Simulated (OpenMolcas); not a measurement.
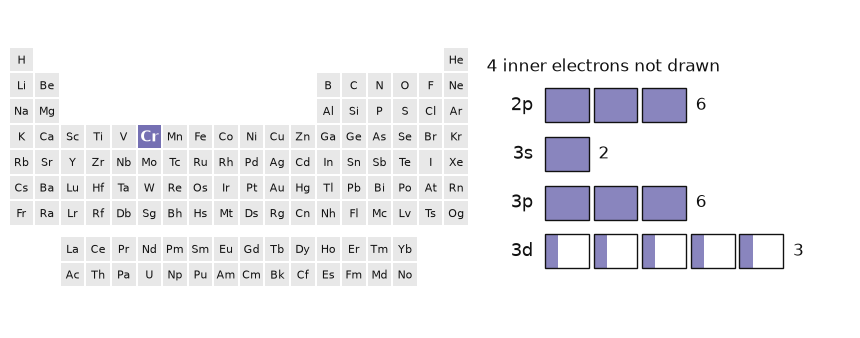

Fig. 1: Left, the place of chromium in the periodic table; right, the outer shells of the leading configuration of the lowest level: a box for each of the 2l + 1 orbitals, shaded by the share of the shell that is filled, with the electron count at the right.

Run report: Cr³⁺, multiconfigurational calculation

System: Cr³⁺, among 6 point charges of −1 e at 2.35 Å, octahedron (Oh), whose field is part of the energies.
Method: state-averaged CASSCF, active space 3 electrons in the shell 3d, basis ANO-RCC-VDZP, DKH2 scalar Hamiltonian, spin-orbit coupling by RASSI with atomic mean-field integrals (OpenMolcas).

## Input
```
&GATEWAY
Coord
1

Cr 0.0 0.0 0.0
Basis=ANO-RCC-VDZP
Group=XYZ
NoMove
AngMom=0.0 0.0 0.0
AMFI
XField
3 Angstrom 0
2.350000 0.000000 0.000000 -1.000000
0.000000 2.350000 0.000000 -1.000000
0.000000 0.000000 2.350000 -1.000000
&SEWARD
&RASSCF
FileOrb=start.orb
Symmetry=1
Spin=4
nActEl=3 0 0
Inactive=3 6
Ras2=5 0
CIRoot=10 10 1
SDav=10
CIMx=300
Iter=120 100
PrWF=0.3
OrbListing=Nothing
MaxOrb=0
>>> COPY $Project.JobIph JOB001
&RASSCF
FileOrb=start.orb
Symmetry=1
Spin=2
nActEl=3 0 0
Inactive=3 6
Ras2=5 0
CIRoot=40 40 1
SDav=40
CIMx=300
Iter=120 100
PrWF=0.3
OrbListing=Nothing
MaxOrb=0
>>> COPY $Project.JobIph JOB002
&RASSI
NrOfJobIphs=2 10 40
1 2 3 4 5 6 7 8 9 10
1 2 3 4 5 6 7 8 9 10 11 12 13 14 15 16 17 18 19 20 21 22 23 24 25 26 27
28 29 30 31 32 33 34 35 36 37 38 39 40
IphNames
JOB001
JOB002
EJob
SpinOrbit
DIPRint=1.0
SOCoupling=1000.0
Subsets=2
Property=9
'ANGMOM' 1 'ANGMOM' 2 'ANGMOM' 3 'MLTPL  1' 1 'MLTPL  1' 2 'MLTPL  1' 3
'AMFI' 1 'AMFI' 2 'AMFI' 3
SOProperty=3
'ANGMOM' 1 'ANGMOM' 2 'ANGMOM' 3
```

The file start.orb holds starting orbitals from an earlier step. A driver script formed the levels outside the program, from RASSI's spin-orbit matrix and the active-space energies, averaged over the components of each term or state.

Hardware: 1 CPU thread, shared host.

Run as:
```bash
OMP_NUM_THREADS=1 MOLCAS_MEM=1689 MOLCAS_PROJECT=a pymolcas a.inp > a.log  # once for each step of the input, in one work folder
```

## Output (extracts)
```
--- SEWARD ---
Basis set label: CR.ANO-RCC...5S4P2D1F.

      Electronic valence basis set:
      ------------------
      Associated Effective Charge  24.000000 au
      Associated Actual Charge     24.000000 au
      Nuclear Model: Point charge

      Shell  nPrim  nBasis  Cartesian Spherical Contaminant
         s      21       5        X
         p      15       4        X
         d      10       2                 X
         f       6       1                 X
                  Relativistic Douglas-Kroll-Hess integrals:
                    - DKH order of Hamiltonian: 2
                    - DKH order of Properties : 0
                  Atomic mean-field integrals
--- RASSCF ---
Wave function specifications:
      -----------------------------

      Number of closed shell electrons          18
      Number of electrons in active shells       3
      Max number of holes in RAS1 space          0
      Max nr of electrons in RAS3 space          0
      Number of inactive orbitals                9
      Number of active orbitals                  5
      Number of secondary orbitals              20
      Spin quantum number                      1.5
      State symmetry                             1
Orbital specifications:
      -----------------------

      Symmetry species                           1   2
                                                ag  au
      Frozen orbitals                            0   0
      Inactive orbitals                          3   6
      Active orbitals                            5   0
      RAS1 orbitals                              0   0
      RAS2 orbitals                              5   0
      RAS3 orbitals                              0   0
      Secondary orbitals                         7  13
      Deleted orbitals                           0   0
      Number of basis functions                 15  19
      Number of CSFs                            10
      Number of root(s) required                10
      Iter CI   SX   CI       RASSCF       Energy    max ROT     max BLB   max BLB  Level Ln srch  Step   QN
          iter iter root      energy       change     param      element    value   shift minimum  type update
 Nr of preliminary CI iterations:   1
      Total energies have been shifted. Add                -1000.00 au
        1   1    6    0   -51.53650711    0.00E+00  -2.27E-01*   4  10 2 -3.80E-01*  0.00   0.00    SX    NO
        2   1    5    0   -51.76265141   -2.26E-01*  5.73E-02    5  11 2  2.25E-01*  0.26   0.00    SX    NO
        3   1    5    0   -51.78558664   -2.29E-02*  3.06E-02    6  12 2 -5.62E-02*  0.14   0.00    SX    NO
        4   1    5    0   -51.78843787   -2.85E-03*  1.25E-02    5  11 2  3.06E-02*  0.19   0.00    SX    NO
        5   1    5    0   -51.78903486   -5.97E-04* -3.91E-03    6  12 2 -1.26E-02*  0.17   0.70    QN   YES
        6   1    4    0   -51.78917424   -1.39E-04* -7.04E-05    3  12 2  1.18E-04*  0.17   1.01    QN   YES
        7   1    3    0   -51.78917427   -2.69E-08* -6.27E-06    3  10 1  1.74E-05   0.17   1.07    QN   YES
        8   1    3    0   -51.78917427   -3.51E-10   3.27E-07    3  10 1  2.88E-06   0.17   1.10    QN   YES
      Convergence after  8 iterations
        9   1    3    0   -51.78917427   -4.09E-12   3.27E-07    3  10 1  8.02E-08   0.17   1.10    QN   YES
      Natural orbitals and occupation numbers for root  1
      sym 1:  -0.000000   1.000000  -0.000000   1.000000   1.000000
      Natural orbitals and occupation numbers for root  2
      sym 1:   0.144573   1.000000   0.144573   0.855427   0.855427
      Natural orbitals and occupation numbers for root  3
      sym 1:   1.000000   0.333742   0.666258   0.666258   0.333742
::    RASSCF root number  1 Total energy:  -1051.81950419
::    RASSCF root number  2 Total energy:  -1051.81415489
::    RASSCF root number  3 Total energy:  -1051.81415489
::    RASSCF root number  4 Total energy:  -1051.81415489
::    RASSCF root number  5 Total energy:  -1051.80989454
::    RASSCF root number  6 Total energy:  -1051.80989454
::    RASSCF root number  7 Total energy:  -1051.80989454
::    RASSCF root number  8 Total energy:  -1051.73336341
::    RASSCF root number  9 Total energy:  -1051.73336341
::    RASSCF root number 10 Total energy:  -1051.73336341
--- RASSCF ---
Wave function specifications:
      -----------------------------

      Number of closed shell electrons          18
      Number of electrons in active shells       3
      Max number of holes in RAS1 space          0
      Max nr of electrons in RAS3 space          0
      Number of inactive orbitals                9
      Number of active orbitals                  5
      Number of secondary orbitals              20
      Spin quantum number                      0.5
      State symmetry                             1
Orbital specifications:
      -----------------------

      Symmetry species                           1   2
                                                ag  au
      Frozen orbitals                            0   0
      Inactive orbitals                          3   6
      Active orbitals                            5   0
      RAS1 orbitals                              0   0
      RAS2 orbitals                              5   0
      RAS3 orbitals                              0   0
      Secondary orbitals                         7  13
      Deleted orbitals                           0   0
      Number of basis functions                 15  19
      Number of CSFs                            40
      Number of root(s) required                40
      Iter CI   SX   CI       RASSCF       Energy    max ROT     max BLB   max BLB  Level Ln srch  Step   QN
          iter iter root      energy       change     param      element    value   shift minimum  type update
 Nr of preliminary CI iterations:   1
      Total energies have been shifted. Add                -1000.00 au
        1   1    3    0   -51.67330250    0.00E+00   1.66E-02    6  13 1 -1.35E-02*  0.17   0.00    SX    NO
        2   1    5    0   -51.67427081   -9.68E-04*  3.41E-03    6  10 2 -1.50E-02*  0.15   0.00    SX    NO
        3   1    5    0   -51.67436973   -9.89E-05*  2.30E-03    6  10 2  4.34E-03*  0.16   0.00    SX    NO
        4   1    4    0   -51.67438753   -1.78E-05* -9.16E-04    6  10 2 -2.42E-03*  0.15   0.00    SX    NO
        5   1    4    0   -51.67439112   -3.59E-06*  3.05E-04    6  10 2  1.03E-03*  0.16   0.69    QN   YES
        6   1    3    0   -51.67439207   -9.52E-07*  4.05E-06    3  10 1 -1.02E-05   0.16   1.00    QN   YES
        7   1    3    0   -51.67439207   -1.65E-10   7.32E-07    3  10 1 -2.40E-06   0.16   1.22    QN   YES
      Convergence after  7 iterations
        8   1    3    0   -51.67439207   -4.77E-12   7.32E-07    3   9 1  1.93E-08   0.16   1.22    QN   YES
      Natural orbitals and occupation numbers for root  1
      sym 1:   0.276295   0.724043   0.345975   0.797431   0.856256
      Natural orbitals and occupation numbers for root  2
      sym 1:   0.345975   0.861110   0.276295   0.787722   0.728897
      Natural orbitals and occupation numbers for root  3
      sym 1:   0.314427   0.741245   0.500751   0.710514   0.733063
::    RASSCF root number  1 Total energy:  -1051.73429850
::    RASSCF root number  2 Total energy:  -1051.73429850
::    RASSCF root number  3 Total energy:  -1051.73392018
::    RASSCF root number  4 Total energy:  -1051.73392018
::    RASSCF root number  5 Total energy:  -1051.73392018
::    RASSCF root number  6 Total energy:  -1051.73386365
::    RASSCF root number  7 Total energy:  -1051.73128281
::    RASSCF root number  8 Total energy:  -1051.73128281
::    RASSCF root number  9 Total energy:  -1051.73128281
::    RASSCF root number 10 Total energy:  -1051.70975903
::    RASSCF root number 11 Total energy:  -1051.70975903
::    RASSCF root number 12 Total energy:  -1051.70975903
::    RASSCF root number 13 Total energy:  -1051.70792654
::    RASSCF root number 14 Total energy:  -1051.70792654
::    RASSCF root number 15 Total energy:  -1051.70792654
::    RASSCF root number 16 Total energy:  -1051.70541015
::    RASSCF root number 17 Total energy:  -1051.70541015
::    RASSCF root number 18 Total energy:  -1051.70475099
::    RASSCF root number 19 Total energy:  -1051.70475099
::    RASSCF root number 20 Total energy:  -1051.70475099
::    RASSCF root number 21 Total energy:  -1051.70371538
::    RASSCF root number 22 Total energy:  -1051.70371538
::    RASSCF root number 23 Total energy:  -1051.70371538
::    RASSCF root number 24 Total energy:  -1051.69626770
::    RASSCF root number 25 Total energy:  -1051.69626770
::    RASSCF root number 26 Total energy:  -1051.69626770
::    RASSCF root number 27 Total energy:  -1051.69471365
::    RASSCF root number 28 Total energy:  -1051.69471365
::    RASSCF root number 29 Total energy:  -1051.62936907
::    RASSCF root number 30 Total energy:  -1051.62838434
--- RASSI ---
SPIN-FREE ENERGIES:
  (Shifted by EMIN (a.u.) =      -1051.8195041870)

 SF State       Relative EMIN(au)   Rel lowest level(eV)    D:o, cm**(-1)      L_eff

     1             0.0000000000        0.0000000000              0.0000         3.0
     2             0.0053492955        0.1455617472           1174.0347         3.0
     3             0.0053492955        0.1455617472           1174.0347         3.0
     4             0.0053492955        0.1455617472           1174.0347         3.0
     5             0.0096096450        0.2614917611           2109.0733         3.0
     6             0.0096096450        0.2614917611           2109.0733         3.0
     7             0.0096096450        0.2614917611           2109.0733         3.0
    11             0.0852056917        2.3185649859          18700.4878         4.0
    12             0.0852056917        2.3185649859          18700.4878         4.0
    13             0.0855840117        2.3288595995          18783.5194         4.0
    14             0.0855840117        2.3288595995          18783.5194         4.0
    15             0.0855840117        2.3288595995          18783.5194         4.0
    16             0.0856405380        2.3303977585          18795.9255         4.0
     8             0.0861407795        2.3440100219          18905.7158         1.0
     9             0.0861407795        2.3440100219          18905.7158         1.0
    10             0.0861407795        2.3440100219          18905.7158         1.0
    17             0.0882213769        2.4006259631          19362.3542         4.0
    18             0.0882213769        2.4006259631          19362.3542         4.0
    19             0.0882213769        2.4006259631          19362.3542         4.0
    20             0.1097451608        2.9863179603          24086.2787         3.8
    21             0.1097451608        2.9863179603          24086.2787         3.8
    22             0.1097451608        2.9863179603          24086.2787         3.8
    23             0.1115776510        3.0361825566          24488.4638         4.8
    24             0.1115776510        3.0361825566          24488.4638         4.8
    25             0.1115776510        3.0361825566          24488.4638         4.8
    26             0.1140940363        3.1046568891          25040.7465         4.8
    27             0.1140940363        3.1046568891          25040.7465         4.8
    28             0.1147532016        3.1225936920          25185.4166         4.7
    29             0.1147532016        3.1225936920          25185.4166         4.7
    30             0.1147532016        3.1225936920          25185.4166         4.7
    31             0.1157888072        3.1507739553          25412.7058         3.6
    32             0.1157888072        3.1507739553          25412.7058         3.6
    33             0.1157888072        3.1507739553          25412.7058         3.6
    34             0.1232364846        3.3534355818          27047.2820         2.4
    35             0.1232364846        3.3534355818          27047.2820         2.4
    36             0.1232364846        3.3534355818          27047.2820         2.4
    37             0.1247905348        3.3957234409          27388.3566         2.5
    38             0.1247905348        3.3957234409          27388.3566         2.5
    39             0.1901351204        5.1738401993          41729.8355         3.0
    40             0.1911198426        5.2006358551          41945.9570         3.0
Eigenvalues of complex Hamiltonian:
   -----------------------------------
  (Shifted by EMIN (a.u.) =      -1051.8195041870)

 SO State       Relative EMIN(au)   Rel lowest level(eV)    D:o, cm**(-1)     J-value

     1            -0.0006193079        0.0000000000              0.0000         2.2
     2            -0.0006193079        0.0000000000              0.0000         2.2
     3            -0.0006193079        0.0000000000              0.0000         2.3
     4            -0.0006193079        0.0000000000              0.0000         2.2
     5             0.0046054157        0.1421719723           1146.6943         2.4
     6             0.0046054157        0.1421719723           1146.6943         2.4
     7             0.0046958124        0.1446317924           1166.5341         2.2
     8             0.0046958124        0.1446317924           1166.5341         2.1
     9             0.0046958124        0.1446317924           1166.5341         2.2
    10             0.0046958124        0.1446317924           1166.5341         2.1
    11             0.0053520925        0.1624900839           1310.5709         3.0
    12             0.0053520925        0.1624900839           1310.5709         2.7
    13             0.0053520925        0.1624900839           1310.5709         2.9
    14             0.0053520925        0.1624900839           1310.5709         2.8
    15             0.0055659415        0.1683092108           1357.5053         2.9
    16             0.0055659415        0.1683092108           1357.5053         2.9
    17             0.0087045120        0.2537140665           2046.3420         2.4
    18             0.0087045120        0.2537140665           2046.3420         2.4
    19             0.0093799979        0.2720949733           2194.5940         2.8
    20             0.0093799979        0.2720949733           2194.5940         2.8
    21             0.0093799979        0.2720949733           2194.5940         3.2
    22             0.0093799979        0.2720949733           2194.5940         3.2
    23             0.0106442800        0.3064978410           2472.0718         3.4
    24             0.0106442800        0.3064978410           2472.0718         3.2
    25             0.0106442800        0.3064978410           2472.0718         3.3
    26             0.0106442800        0.3064978410           2472.0718         3.5
    27             0.0113673170        0.3261726813           2630.7601         3.5
    28             0.0113673170        0.3261726813           2630.7601         3.5
    29             0.0844006207        2.3135101152          18659.7175         2.6
    30             0.0844006207        2.3135101152          18659.7175         2.6
    31             0.0844006207        2.3135101152          18659.7175         3.2
    32             0.0844006207        2.3135101152          18659.7175         3.2
    33             0.0845441487        2.3174157132          18691.2183         2.7
    34             0.0845441487        2.3174157132          18691.2183         2.7
    35             0.0849225067        2.3277113583          18774.2582         0.8
    36             0.0849225067        2.3277113583          18774.2582         0.8
    37             0.0853814779        2.3402006005          18874.9908         1.4
    38             0.0853814779        2.3402006005          18874.9908         1.4
    39             0.0853814779        2.3402006005          18874.9908         1.2
    40             0.0853814779        2.3402006005          18874.9908         1.3
    41             0.0861909577        2.3622276684          19052.6510         3.1
Weights of the five most important spin-orbit-free states for each spin-orbit state.

 SO State  Total energy (au)           Spin-free states, spin, and weights
 -------------------------------------------------------------------------------------------------------
    1        -0.000619       1 1.5  0.9021    4 1.5  0.0428    2 1.5  0.0293    3 1.5  0.0231    6 1.5  0.0009
    2        -0.000619       1 1.5  0.9021    4 1.5  0.0471    3 1.5  0.0293    2 1.5  0.0188    5 1.5  0.0008
    3        -0.000619       1 1.5  0.9021    2 1.5  0.0485    4 1.5  0.0267    3 1.5  0.0200    7 1.5  0.0009
    4        -0.000619       1 1.5  0.9021    3 1.5  0.0545    2 1.5  0.0304    4 1.5  0.0103    5 1.5  0.0008
    5         0.004605       2 1.5  0.3209    3 1.5  0.3209    4 1.5  0.3209    5 1.5  0.0124    6 1.5  0.0124
    6         0.004605       2 1.5  0.3209    3 1.5  0.3209    4 1.5  0.3209    5 1.5  0.0124    7 1.5  0.0124
    7         0.004696       4 1.5  0.4240    3 1.5  0.2078    2 1.5  0.1515    7 1.5  0.0915    5 1.5  0.0719
    8         0.004696       2 1.5  0.3712    3 1.5  0.3147    6 1.5  0.1002    4 1.5  0.0975    5 1.5  0.0546
    9         0.004696       4 1.5  0.4256    3 1.5  0.2097    2 1.5  0.1480    7 1.5  0.0923    5 1.5  0.0734
   10         0.004696       2 1.5  0.3737    3 1.5  0.3123    6 1.5  0.1024    4 1.5  0.0973    5 1.5  0.0530
   11         0.005352       4 1.5  0.3966    3 1.5  0.3033    2 1.5  0.1751    1 1.5  0.0677    7 1.5  0.0281
   12         0.005352       2 1.5  0.4087    3 1.5  0.2806    4 1.5  0.1857    1 1.5  0.0677    6 1.5  0.0295
```

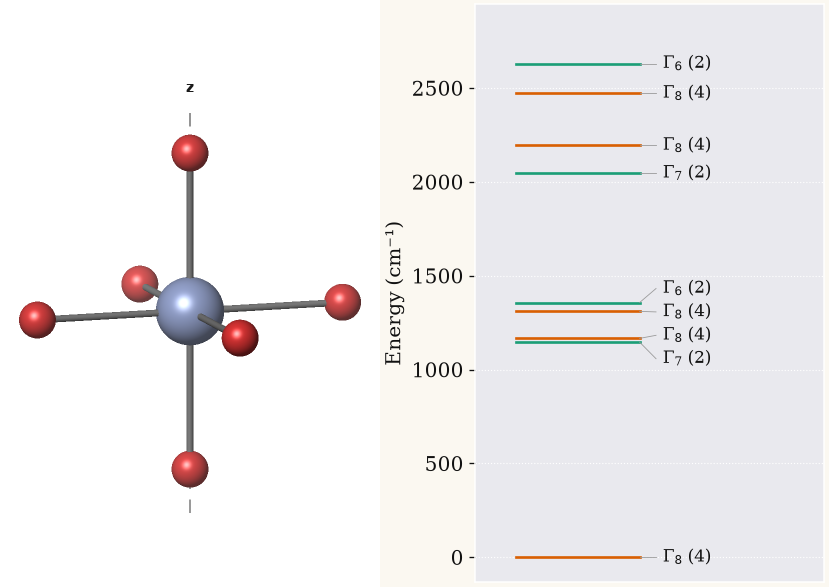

Fig. 2: Cr³⁺ (3d³) among 6 point charges of −1 e at 2.35 Å, arranged as: octahedron (Oh), with its levels. Labels give the representation in O, Td, D4 or D3 as the site allows (double group for half-integer spin) where it could be assigned and, in brackets, the degeneracy; spin-free states, where drawn, share the zero of the spin-orbit levels. The ground level is Γ₈, 4-fold degenerate, 100 % from states of spin multiplicity 4. The next level lies at 1,150 cm⁻¹ (Γ₇).

## Key numbers

| quantity | value |
| --- | --- |
| outcome | converged |
| energy of the lowest spin-free term | −1051.81950 hartree |
| energy of the lowest spin-orbit level | −1051.82012 hartree |
| largest spread among components of a term | 0.0 cm⁻¹ |
| wall time | 9.6 s |

## Remarks

Without dynamic correlation the splittings between terms come out too large, often by 20 to 50 %. To bear in mind: point charges lack covalency, field too small at true ligand charges.
